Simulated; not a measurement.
# From PBE to G0W0: Bi2Te3 (Tellurobismuthite)

Aim: the quasiparticle gap of Bi2Te3 (Tellurobismuthite), starting from PBE.

Program: an electronic-structure code. Level of theory: PBE, then G0W0 on it, plane waves, PAW. Results are calculated unless marked as measured.

**Experimental background.**

- Gap 175 ± 10 meV: direct gap in the mirror planes; Landau level spectroscopy, quoted from earlier work; film (quoted in “Electronic band structure of Sb2Te3”, 2023, arxiv:2312.07402).

- Gap 0.15 eV: experimental band gap, approximate, quoted from earlier work; bulk crystal (quoted in “Free-electron creation at the 60° twin boundary in Bi2Te3”, 2016, pmc:4990697).

- Gap 0.14 eV: indirect optical gap from Tauc plot; FTIR optical absorption; 300 K; ceramic (individual Bi2Te3) (“Metavalently bonded tellurides: the essence of improved thermoelectric performance in elemental Te”, 2024, pmc:11014947).

- Gap 170 meV: fundamental gap, upper end of quoted experimental range; earlier experiments; bulk crystal (quoted in “Bulk Band Structure of Bi2Te3”, 2014, arxiv:1403.3050).

- Gap 145 meV: indirect bulk gap, separation between bulk valence band and bulk conduction band from ARPES; ARPES (He I, 21.2 eV); 300 K; film (10 quintuple layer MBE film, air-exposed for 5 min so that the conduction band is occupied) on BaF2 (111) (“Intrinsic conduction through topological surface states of insulating Bi2Te3 epitaxial thin films”, 2014, arxiv:1410.1356).

This is a selection; 1 further report is not listed.

This is a report of a sequence of runs, with most program output left out.

## Step 1: The structure

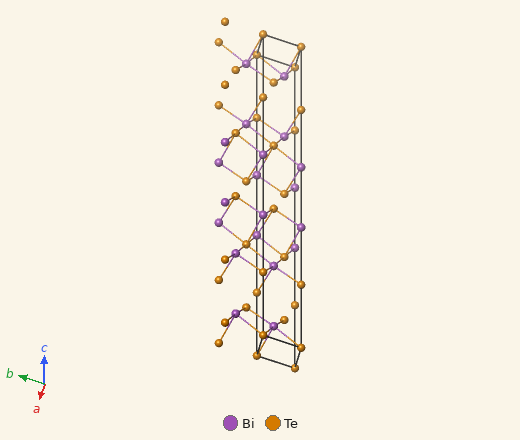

The cell as given, from a free direction (bismuth purple, tellurium orange). 1×2×1 cells are drawn. This picture shows the conventional cell, with its axes. Bonds to atoms that aren't drawn are left out. Some periodic images of atoms are drawn too.

The cell and positions come from the Crystallography Open Database and are kept as given unless a step says otherwise. Spin-orbit coupling is left out unless a step names it. The default PAW set here is soft_2. Its files were made with PBE.

## Step 2: Bands along the symmetry lines

Levels along a band path, at the cheap level, show where the edges lie and whether the meshes to come will hold them.

This step: DFT, PBE, plane waves, PAW.

Contents of input.yaml:

```yaml
crystal:
  lattice:
    - [2.193, 1.2661291403, 10.1656666667]
    - [-2.193, 1.2661291403, 10.1656666667]
    - [0.0, -2.5322582807, 10.1656666667]
  atoms:
    - { symbol: Bi, position: [0.4, 0.4, 0.4] }
    - { symbol: Bi, position: [0.6, 0.6, 0.6] }
    - { symbol: Te, position: [0.0, 0.0, 0.0] }
    - { symbol: Te, position: [0.2095, 0.2095, 0.2095] }
    - { symbol: Te, position: [0.7905, 0.7905, 0.7905] }
kpoints:
  mp_grid: { grid: [6, 6, 6] }
  band_path:
    path:
      - [[0.0, 0.0, 0.0], [0.5, 0.5, 0.5], [0.82299161, 0.17700839, 0.5]]
      - [[0.5, -0.17700839, 0.17700839], [0.5, 0.0, 0.0], [0.0, 0.0, 0.0], [0.3385042, -0.3385042, 0.0]]
      - [[0.6614958, 0.0, 0.3385042], [0.5, 0.0, 0.5], [0.0, 0.0, 0.0]]
    npoints: 10
hamiltonian:
  xc: pbe
scf:
  occupations: { method: fermi_dirac, width: 0.02 }
  n_extra_bands: 5
output:
  eigenvalues: true
  forces: true
  stress: true
  write_density: true
  write_potential: true
  elf: true
  volumetric_format: npy
```

Started as:

```
$ dft run input.yaml --threads 3 --pin off --max-ram 92160MiB --backend cuda --events-out ev --progress --plain --runs-dir out --devices 1 --max-vram 13GiB  # rebuilt from the run's record
```

It took 8.9 s on 1 × NVIDIA H100 80GB HBM3 (shared by 6 runs) with 3 threads of AMD EPYC 7R13 (Zen 3), shared host; peak memory 1 GiB.

Numbers from this step:

```
pressure             : 1.901 GPa
filled bands         : 39
gap                  : 0.2919 eV
valence top at       : Γ
conduction bottom at : Γ
least direct gap     : 0.2919 eV
```

The gap is direct, at Γ.

The electronic bands at the labelled points (eV, zero at the top of the highest nominally filled band):

```
     point  band 36  band 37  band 38  band 39  band 40  band 41  band 42  band 43
         Γ    -1.71    -0.87    -0.87     0.00     0.29     0.65     0.65     1.97
         T    -1.41    -1.16    -1.16    -0.44     0.84     1.13     1.13     1.64
        H2    -2.56    -1.95    -0.98    -0.78     1.20     1.45     2.52     3.24
jump to H0    -2.56    -1.95    -0.98    -0.78     1.20     1.45     2.52     3.24
         L    -2.91    -2.42    -0.92    -0.51     0.58     1.06     2.75     2.79
         Γ    -1.71    -0.87    -0.87     0.00     0.29     0.65     0.65     1.97
        S0    -2.97    -1.62    -1.39    -0.65     1.08     2.01     2.05     3.63
jump to S2    -2.97    -1.62    -1.39    -0.65     1.08     2.01     2.05     3.63
         F    -1.99    -1.82    -1.55    -0.96     0.85     1.52     2.05     2.65
         Γ    -1.71    -0.87    -0.87     0.00     0.29     0.65     0.65     1.97
```

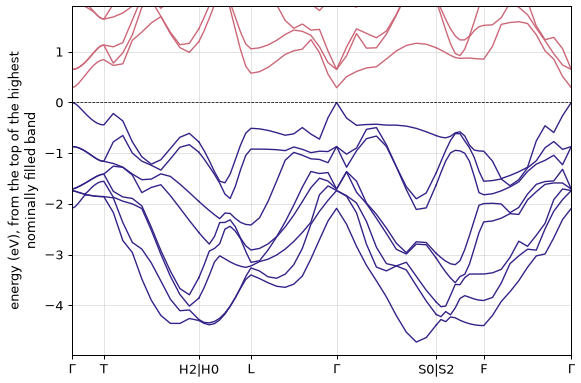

Electronic bands along the path; lines of filled and empty bands in two colours.

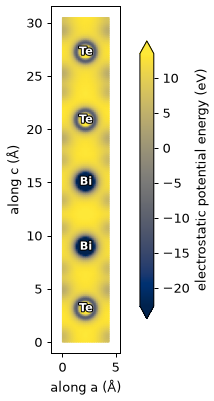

Electrostatic potential energy in the ac plane of the conventional cell at fractional y = 0.000, with atoms of Bi and Te within 0.2 Å of it. With pseudopotentials it is smooth inside the atoms' cores, unlike the true potential. The map starts off the cell's origin, so that atoms lie inside it.

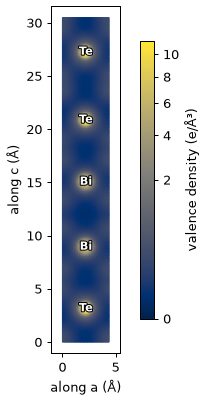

Valence density in the ac plane of the conventional cell at fractional y = 0.000, with atoms of Bi and Te within 0.2 Å of it. It is the smooth field of the valence electrons, not physical close to the nuclei. The map starts off the cell's origin, so that atoms lie inside it. The colour scale is stretched toward low values.

## Step 3: G0W0 on the 4×4×4 mesh

Now the one-shot GW correction: screening in the RPA, then the self-energy of the levels asked for.

This step: G0W0 on PBE, plane waves, PAW.

input.yaml, the sections that differ from step 2:

```yaml
kpoints:
  mp_grid: { grid: [4, 4, 4] }
scf:
  occupations: { method: fixed }
gw:
  n_empty_bands: 1087
  ecut_chi: 200.0
  qp_bands: [v2, c2]
  qp_kpoints: band_edges
  screening: { model: contour_deformation }
# crystal, hamiltonian: as in step 2
# output: removed
```

Wall time 2.2 min (1 × NVIDIA H100 80GB HBM3 (shared by 6 runs) with 3 threads); peak memory 4.5 GiB.

This step gave:

```yaml
bands_summed: 1126
rpa_eps_infinity_on_this_mesh_eigenvalues: 47.39, 47.39, 54.40
plane_waves_in_the_screening_matrix: 1073
q_points_in_the_mesh: 64
g0w0_gap_on_the_mesh: 0.5218 eV
k_of_the_valence_top: 0, 0, 0
k_of_the_conduction_bottom: 0, 0, 0
starting_gap_on_the_mesh: 0.2971 eV
z_at_the_valence_top: 0.7519
z_at_the_conduction_bottom: 0.7698
least_direct_g0w0_gap_on_the_computed_points: 0.5218 eV
```

The gap on the mesh goes from 0.30 eV to 0.52 eV, a correction of +0.22 eV. Between the two edge states, bare exchange in place of the xc potential would open the gap by 3.07 eV, and correlation takes back 2.84 eV.

Limits: finite bands, cutoff and mesh; model gap, bands may invert with spin-orbit coupling; mesh may overstate the screening; no spin-orbit coupling. v1 is the top filled band, c1 the lowest empty one. The levels before and after the correction (eV, zero at the valence-band top of each column):

```
           conduction bottom  valence top
Kohn-Sham               0.30         0.00
     G0W0               0.52         0.00
```

```
           level  occupation  energy (eV)
Kohn-Sham   Γ v2           2       -0.865
Kohn-Sham   Γ v1           2        0.000
Kohn-Sham   Γ c1           0        0.297
Kohn-Sham   Γ c2           0        0.653
     G0W0   Γ v2           2       -0.911
     G0W0   Γ v1           2        0.000
     G0W0   Γ c1           0        0.522
     G0W0   Γ c2           0        0.872
```

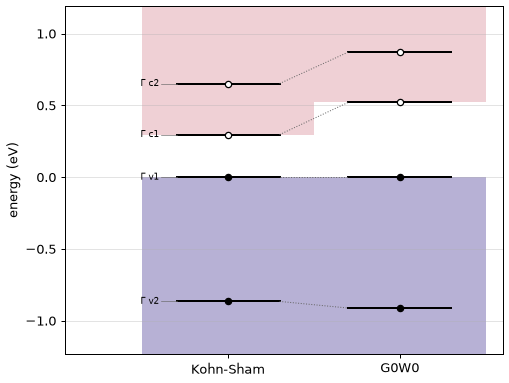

Levels before and after the correction. Shaded: valence and conduction bands. Filled marks are occupied levels, open marks empty ones.

How the two edges are built up, in eV (the quasiparticle level is the starting level plus Σx plus Σc less Vxc):

```
 run               edge  start      Σx     Σc     Vxc     Z    QP
G0W0        valence top   9.31  -14.61  -0.19  -14.34  0.75  8.86
G0W0  conduction bottom   9.61  -10.04  -3.03  -12.84  0.77  9.38
```

## Step 4: What spin-orbit coupling does to the gap

The many-body steps leave out spin-orbit coupling, so its effect is taken from a two-component run, with twice the bands.

This step: DFT, PBE with spin-orbit coupling, plane waves, PAW.

input.yaml, the sections that differ from step 3:

```yaml
kpoints:
  mp_grid: { grid: [6, 6, 6] }
  band_path:
    path:
      - [0.0, 0.0, 0.0]
      - [0.5, 0.5, 0.5]
      - [0.82299161, 0.17700839, 0.5]
      - [0.5, -0.17700839, 0.17700839]
      - [0.5, 0.0, 0.0]
      - [0.3385042, -0.3385042, 0.0]
      - [0.6614958, 0.0, 0.3385042]
      - [0.5, 0.0, 0.5]
    npoints: 1
scf:
  occupations: { method: fermi_dirac, width: 0.02 }
  n_extra_bands: 10
magnetization:
  noncollinear: true
  spin_orbit: true
output:
  eigenvalues: true
  forces: true
  stress: true
# crystal, hamiltonian: as in step 3
# gw: removed
```

Run time: 7.7 s. Hardware: 1 × NVIDIA H100 80GB HBM3 (shared by 6 runs) with 3 threads; peak memory 1.1 GiB; 12 s of CPU time.

This step gave:

```
pressure             : 2.323 GPa
gap                  : 0.1537 eV
valence top at       : k = (0.333, 0.333, -0.500)
conduction bottom at : k = (0.333, 0.333, 0.333)
least direct gap     : 0.1995 eV
```

The gap stands −0.14 eV against PBE, and the valence top moves to (0.333, 0.333, -0.500), and the conduction bottom moves to (0.333, 0.333, 0.333).

With spin-orbit coupling the PBE gap goes from 0.292 eV to 0.154 eV, a change of −0.138 eV, read at the same corners and edge points and on the mesh. With a gap this narrow beside heavy atoms the coupling is no small change and can invert the bands, so the change can't simply be added to the G0W0 gap.

## Step 5: Results

| Item | Value |
| --- | --- |
| PBE gap | 0.29 eV, direct |
| G0W0 gap on the mesh | 0.52 eV, from k = Γ to k = Γ |
| GW settings | 4×4×4 mesh, 1087 empty bands, screening to 200 eV |
| known limits | not at the basis limit; model gap, bands may invert with spin-orbit coupling; mesh may overstate the screening; no spin-orbit coupling |

What this shows: G0W0 changes the gap by +0.22 eV, from 0.30 eV to 0.52 eV on the mesh: the valence edge shifts by −0.46 eV and the conduction edge by −0.23 eV on the run's own scale. Z is 0.75 and 0.77 at the edges, as usual for well-defined quasiparticles. The GW step took 2.2 min, about 15 times the 8.9 s of the PBE step. Bands and cutoff are finite, so the gap is not at the basis limit. The miss can reach some tenths of an eV and take either sign; the mesh is an error of its own. Against experiment, by G0W0@PBE: the direct gap of 0.52 eV lies +0.35 eV from the measured 175 ± 10 meV (direct, quoted 2023); the gap of 0.52 eV lies +0.37 eV from the measured 0.15 eV (kind not stated, quoted 2016); the gap of 0.52 eV lies +0.38 eV from the measured 0.14 eV (indirect, 300 K, 2024); the gap of 0.52 eV lies +0.35 eV from the measured 170 meV (kind not stated, quoted 2014); the gap of 0.52 eV lies +0.38 eV from the measured 145 meV (indirect, 300 K, on BaF2 (111), 2014). An exciton line or allowed optical edge lies below the quasiparticle gap by the binding energy; a forbidden edge can push the onset above it. The calculation has static nuclei and no excitons; a measured gap holds zero-point and thermal motion, which mostly lowers it. Where an edge is built on 6p states of lead, bismuth or thallium, scalar-relativistic gaps usually stand too wide, by a few tenths to over one eV. With atoms this heavy and so narrow a gap, spin-orbit coupling can invert the bands. These scalar-relativistic gaps are then model values, not to be set against experiment, and a spin-orbit change taken from DFT can't simply be added. The RPA ε∞ on this mesh reaches over 25; with a narrow direct gap a coarse mesh can overstate it, and the correction is then too small.

[Paths, hosts, dates, memory and timing lines, banners, echoed tables and standing remarks are left out of the program output.]

[Logs are printed without paths, hosts, clocks, repeated set-up lines and the standing remarks that a program may print on its own settings, such as how far it seeks lower states.]

[Runs of the session that timed out or met a known fault of the program may be left out.]

[Cells called generated may have been cut or substituted from an entry of the Crystallography Open Database or the Materials Project.]

[Hosts, paths, dates, database ids (printed as entryN), source tags and the programs' standing remarks are cut or masked in the printed files.]
